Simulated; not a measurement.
# CH₆GaNO: single points with varied inputs, part 2 of 2

Gaussian basis; the settings change from run to run.

### 7 rPW86-PBE/def2-TZVPP

This run has atoms shaken by 0.15 Å.

Input file in.yaml:

```yaml
crystal:
  periodic: [false, false, false]
  atoms:
    - {symbol: C, position_ang: [-1.327303, 0.618817, -0.323315]}
    - {symbol: Ga, position_ang: [0.465984, -0.117180, -0.252654]}
    - {symbol: N, position_ang: [1.089750, -1.120741, 1.408001]}
    - {symbol: O, position_ang: [1.518478, -0.032225, -1.168974]}
    - {symbol: H, position_ang: [-1.943630, 0.207458, -1.137652]}
    - {symbol: H, position_ang: [-1.954678, 0.646474, 0.561807]}
    - {symbol: H, position_ang: [-1.530863, 1.707524, -0.509277]}
    - {symbol: H, position_ang: [1.845363, -1.463139, 1.357922]}
    - {symbol: H, position_ang: [0.336672, -1.419053, 2.121829]}
    - {symbol: H, position_ang: [1.114290, 0.605560, -2.325212]}
basis:
  gaussian: {orbitals: def2-TZVPP}
hamiltonian: {xc: {name: rPW86-PBE}}
output: {forces: true}
```

On the command line:

```sh
$ dft run in.yaml --threads 4 --pin off --events-out ev --progress --plain --max-ram 10444MiB
```

Standard output (excerpt; [...] marks lines left out):

```text
Functional definition: rPW86-PBE
  name "rPW86-PBE"
  cite "Murray, Lee & Langreth, J. Chem. Theory Comput. 5, 2754 (2009) doi:10.1021/ct900365q"
  cite "Perdew, Burke & Ernzerhof, Phys. Rev. Lett. 77, 3865 (1996) doi:10.1103/PhysRevLett.77.3865"
  parent pbe
[...]
1208 factors; their error is unknown
[...]
mean field -57077.10781699 eV, -2097.5450240213 hartree, gradient 2.4e-5 eV, S^2 0.000000; 0 other end points of the search recorded, 0 dependent functions left out
[...]
reference -57077.10792979 eV, -2097.5450281664 hartree; 29, 29 occupied and 196, 196 virtual orbitals, 1208 factors
Total energy: -57077.10792979 eV, -2097.5450281664 hartree
Atom 0 at    -1.327303     0.618817    -0.323315 Å, force    -1.875690     1.657715    -0.313015 eV/Å
Atom 1 at     0.465984    -0.117180    -0.252654 Å, force   -20.357307    -2.771635    20.788428 eV/Å
Atom 2 at     1.089750    -1.120741     1.408001 Å, force   -16.009977     7.193071     0.323583 eV/Å
Atom 3 at     1.518478    -0.032225    -1.168974 Å, force    19.623384     4.279188   -23.528665 eV/Å
Atom 4 at    -1.943630     0.207458    -1.137652 Å, force     0.127720    -0.475876     0.163188 eV/Å
Atom 5 at    -1.954678     0.646474     0.561807 Å, force    -0.031157    -1.077384     0.636500 eV/Å
Atom 6 at    -1.530863     1.707524    -0.509277 Å, force     1.268219    -0.222904    -0.391389 eV/Å
Atom 7 at     1.845363    -1.463139     1.357922 Å, force    13.060653    -6.530483    -0.286538 eV/Å
Atom 8 at     0.336672    -1.419053     2.121829 Å, force     2.244178     0.367159    -1.646548 eV/Å
Atom 9 at     1.114290     0.605560    -2.325212 Å, force     1.949978    -2.418850     4.254455 eV/Å
Dipole moment:    -0.264971     0.175711    -0.401852 e Å
```

It took 2.9 s on 4 threads of INTEL XEON PLATINUM 8581C at 2.10GHz, shared host.

Largest force 30.935 eV/Å, dipole 2.46 D.

### 8 r2SCAN50/6-31G*

Set apart from the defaults: charge -1, multiplicity 2, restricted open-shell orbitals, a point charge of -1.00 e beside it, D4 dispersion, high accuracy.

Input file in.yaml:

```yaml
crystal:
  periodic: [false, false, false]
  atoms:
    - {symbol: C, position_ang: [-1.438410, 0.605253, -0.277651]}
    - {symbol: Ga, position_ang: [0.382189, -0.085393, -0.099236]}
    - {symbol: N, position_ang: [1.049164, -0.960136, 1.336814]}
    - {symbol: O, position_ang: [1.627092, 0.080238, -1.383240]}
    - {symbol: H, position_ang: [-1.933242, 0.156438, -1.141416]}
    - {symbol: H, position_ang: [-2.031211, 0.388201, 0.611849]}
    - {symbol: H, position_ang: [-1.422161, 1.686869, -0.427022]}
    - {symbol: H, position_ang: [1.996285, -1.294766, 1.376972]}
    - {symbol: H, position_ang: [0.532612, -1.165880, 2.172900]}
    - {symbol: H, position_ang: [1.320784, 0.538174, -2.167068]}
basis:
  gaussian: {orbitals: "6-31G*", point_charges: [{charge: -1.00, position_ang: [4.519, -0.435, -0.709]}]}
total_charge: -1
magnetization: {spin_polarized: false, initial_magnetization: 1}
hamiltonian: {xc: {name: r2SCAN50}, dispersion: d4}
accuracy: high
output: {forces: true}
```

The command is unchanged.

Standard output (excerpt; [...] marks lines left out):

```text
Functional definition: r2SCAN50
  name "r2SCAN50"
  cite "Bursch, Neugebauer, Ehlert & Grimme, J. Chem. Phys. 156, 134105 (2022) doi:10.1063/5.0086040"
  cite "Furness, Kaplan, Ning, Perdew & Sun, J. Phys. Chem. Lett. 11, 8208 (2020) doi:10.1021/acs.jpclett.0c02405"
  cite "Furness, Kaplan, Ning, Perdew & Sun, J. Phys. Chem. Lett. 11, 9248 (2020) doi:10.1021/acs.jpclett.0c03077"
  parent r2scan
[...]
2005 factors; integrals over basis functions are off by at most 4.5e-9 eV
[...]
mean field -57032.68121788 eV, -2095.9123766174 hartree, gradient 4.8e-8 eV, S^2 0.750000; 4 other end points of the search recorded, 0 dependent functions left out
[...]
reference -57032.68122147 eV, -2095.9123767491 hartree; 30, 29 occupied and 62, 63 virtual orbitals, 2005 factors
Total energy: -57032.74557336 eV, -2095.9147416377 hartree
Atom 0 at    -1.438410     0.605253    -0.277651 Å, force    -0.209805     0.322297     0.091726 eV/Å
Atom 1 at     0.382189    -0.085393    -0.099236 Å, force    -0.441225    -0.521161    -0.928920 eV/Å
Atom 2 at     1.049164    -0.960136     1.336814 Å, force     0.305204    -0.198346     0.718623 eV/Å
Atom 3 at     1.627092     0.080238    -1.383240 Å, force    -0.345599     0.246088    -0.041129 eV/Å
Atom 4 at    -1.933242     0.156438    -1.141416 Å, force     0.127702    -0.183569    -0.075984 eV/Å
Atom 5 at    -2.031211     0.388201     0.611849 Å, force    -0.030702    -0.103361     0.193849 eV/Å
Atom 6 at    -1.422161     1.686869    -0.427022 Å, force     0.053775     0.392767    -0.019842 eV/Å
Atom 7 at     1.996285    -1.294766     1.376972 Å, force     0.050646     0.209340    -0.222648 eV/Å
Atom 8 at     0.532612    -1.165880     2.172900 Å, force    -0.099154     0.067682    -0.188827 eV/Å
Atom 9 at     1.320784     0.538174    -2.167068 Å, force    -0.202658    -0.107154     0.325784 eV/Å
Dipole moment:     0.753547     0.098869     0.135029 e Å
```

It took 14 s on 4 threads of INTEL XEON PLATINUM 8581C at 2.10GHz, shared host; peak memory 0.74 GiB.

Largest force 1.153 eV/Å.

### 9 RPA/def2-TZVPP

This run has charge +1, multiplicity 2, high accuracy.

Edit in.yaml of step 8 so:

```diff
@@ -14,7 +14,7 @@
 basis:
-  gaussian: {orbitals: "6-31G*", point_charges: [{charge: -1.00, position_ang: [4.519, -0.435, -0.709]}]}
-total_charge: -1
-magnetization: {spin_polarized: false, initial_magnetization: 1}
-hamiltonian: {xc: {name: r2SCAN50}, dispersion: d4}
+  gaussian: {orbitals: def2-TZVPP}
+total_charge: 1
+magnetization: {spin_polarized: true, initial_magnetization: 1}
+hamiltonian: {xc: {name: r2SCAN}}
+correlation: {method: rpa}
 accuracy: high
-output: {forces: true}
```

Launched as before.

Standard output (excerpt; [...] marks lines left out):

```text
Functional definition: r2SCAN
  name "r2SCAN"
  cite "Furness, Kaplan, Ning, Perdew & Sun, J. Phys. Chem. Lett. 11, 8208 (2020) doi:10.1021/acs.jpclett.0c02405"
  cite "Furness, Kaplan, Ning, Perdew & Sun, J. Phys. Chem. Lett. 11, 9248 (2020) doi:10.1021/acs.jpclett.0c03077"
  parent r2scan
[...]
3944 factors; integrals over basis functions are off by at most 2.3e-8 eV
[...]
mean field -57041.76637871 eV, -2096.2462501197 hartree, gradient 5.7e-8 eV, S^2 0.762541; 5 other end points of the search recorded, 0 dependent functions left out
12 core orbitals not correlated: weight in the atoms' cores, before any rotation towards them, 1.000 or more for the frozen orbitals, at most 0.000 for the correlated occupied ones
reference -56972.27577535 eV, -2093.6925175486 hartree; 17, 16 occupied and 196, 197 virtual orbitals, 3944 factors
Total energy: -57007.35233968 eV, -2094.9815575120 hartree
```

It took 42 s on 4 threads of INTEL XEON PLATINUM 8581C at 2.10GHz, shared host; peak memory 2.3 GiB.

⟨S²⟩ 0.763.

### 10 B3LYP5/6-31G*

Options: atoms shaken by 0.08 Å.

Input file in.yaml:

```yaml
crystal:
  periodic: [false, false, false]
  atoms:
    - {symbol: C, position_ang: [-1.445492, 0.593993, -0.314476]}
    - {symbol: Ga, position_ang: [0.277731, -0.103550, -0.068951]}
    - {symbol: N, position_ang: [1.042031, -1.007420, 1.335611]}
    - {symbol: O, position_ang: [1.496656, 0.041838, -1.541318]}
    - {symbol: H, position_ang: [-1.881494, 0.181206, -1.129986]}
    - {symbol: H, position_ang: [-1.929797, 0.543491, 0.447429]}
    - {symbol: H, position_ang: [-1.266954, 1.739172, -0.532443]}
    - {symbol: H, position_ang: [1.847439, -1.268724, 1.381393]}
    - {symbol: H, position_ang: [0.485153, -1.127828, 2.139682]}
    - {symbol: H, position_ang: [1.367516, 0.631338, -2.094910]}
basis:
  gaussian: {orbitals: "6-31G*"}
hamiltonian: {xc: {name: B3LYP5}}
output: {forces: true}
```

Same command.

Standard output (excerpt; [...] marks lines left out):

```text
Functional definition: B3LYP5
  name "B3LYP5"
  cite "Stephens, Devlin, Chabalowski & Frisch, J. Phys. Chem. 98, 11623 (1994) doi:10.1021/j100096a001"
  cite "Becke, Phys. Rev. A 38, 3098 (1988) doi:10.1103/PhysRevA.38.3098"
  cite "Lee, Yang & Parr, Phys. Rev. B 37, 785 (1988) doi:10.1103/PhysRevB.37.785"
  cite "Vosko, Wilk & Nusair, Can. J. Phys. 58, 1200 (1980) doi:10.1139/p80-159"
[...]
906 factors; integrals over basis functions are off by at most 6.6e-4 eV
[...]
mean field -57035.82356655 eV, -2096.0278558010 hartree, gradient 2.2e-5 eV, S^2 0.000000; 0 other end points of the search recorded, 0 dependent functions left out
[...]
reference -57035.82383091 eV, -2096.0278655160 hartree; 29, 29 occupied and 63, 63 virtual orbitals, 906 factors
Total energy: -57035.82383091 eV, -2096.0278655160 hartree
Atom 0 at    -1.445492     0.593993    -0.314476 Å, force     6.817204     4.789505    -6.939419 eV/Å
Atom 1 at     0.277731    -0.103550    -0.068951 Å, force     2.986206    -0.628299    -1.416798 eV/Å
Atom 2 at     1.042031    -1.007420     1.335611 Å, force   -12.240439     4.517122    -2.032970 eV/Å
Atom 3 at     1.496656     0.041838    -1.541318 Å, force     1.325534    -9.682809    10.248662 eV/Å
Atom 4 at    -1.881494     0.181206    -1.129986 Å, force    -1.617174    -1.352815    -2.632968 eV/Å
Atom 5 at    -1.929797     0.543491     0.447429 Å, force    -6.432028    -0.749655     9.364906 eV/Å
Atom 6 at    -1.266954     1.739172    -0.532443 Å, force    -0.439250    -1.982709     0.253671 eV/Å
Atom 7 at     1.847439    -1.268724     1.381393 Å, force    12.324071    -3.989141     0.732325 eV/Å
Atom 8 at     0.485153    -1.127828     2.139682 Å, force    -0.410979    -0.310840     1.105654 eV/Å
Atom 9 at     1.367516     0.631338    -2.094910 Å, force    -2.313145     9.389641    -8.683061 eV/Å
Dipole moment:    -0.452265     0.193587     0.293853 e Å
```

It took 1.1 s on 4 threads of INTEL XEON PLATINUM 8581C at 2.10GHz, shared host.

Largest force 14.162 eV/Å, dipole 2.75 D.

### 11 All runs side by side

```tsv
level	charge	multiplicity	geometry	functions	energy (eV)	time
B2GP-PLYP/def2-mTZVP	0	1	scaled	116	-57030.647	3.1 s
CAM-B3LYP/def2-mTZVP	0	1	relaxed	116	-57054.414	1.9 s
LC-wPBE/pcseg-2	0	1	relaxed	217	-57045.538	2.1 s
SPW92/STO-3G	0	3	relaxed, point charge	39	-56246.146	1.9 s
B3LYP/6-31G	0	1	relaxed	68	-57042.684	0.7 s
rPW86-PBE/def2-TZVPP	0	1	shaken	225	-57077.108	2.9 s
r2SCAN50/6-31G*	-1	2	relaxed, point charge	92	-57032.746	14 s
RPA/def2-TZVPP	1	2	relaxed	225	-57007.352	42 s
B3LYP5/6-31G*	0	1	shaken	92	-57035.824	1.1 s
```

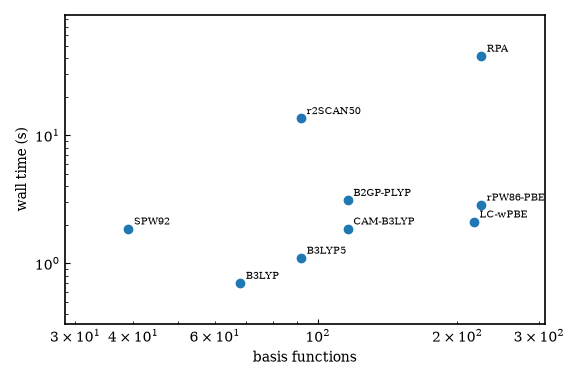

Wall time against the number of basis functions (shared host).

### 12 What came out

The summary covers parts 1 to 2.

```
                                         quantity                 value
                                             runs                     9
                                         quickest    B3LYP/6-31G, 0.7 s
                                          slowest  RPA/def2-TZVPP, 42 s
spread of total energies, same state and geometry               11.7 eV
                  dipole, same state and geometry        1.90 to 1.99 D
```

What this shows: RPA/def2-TZVPP took 59 times as long as B3LYP/6-31G. The jobs differ in tasks and options as well as level. Total energies at one charge and spin differ by 12 eV between levels, so only differences within one level mean anything. At the PBE0-D4/def2-TZVP geometry and in the same state, runs without warnings or point charges leave forces up to 0.31 eV/Å (LC-wPBE/pcseg-2), against 30.9 eV/Å where the atoms were moved.

Hardware used for the timed runs behind this: 4 threads of Intel Xeon Platinum 8581C. The machines were shared with other jobs. The program was a development build.
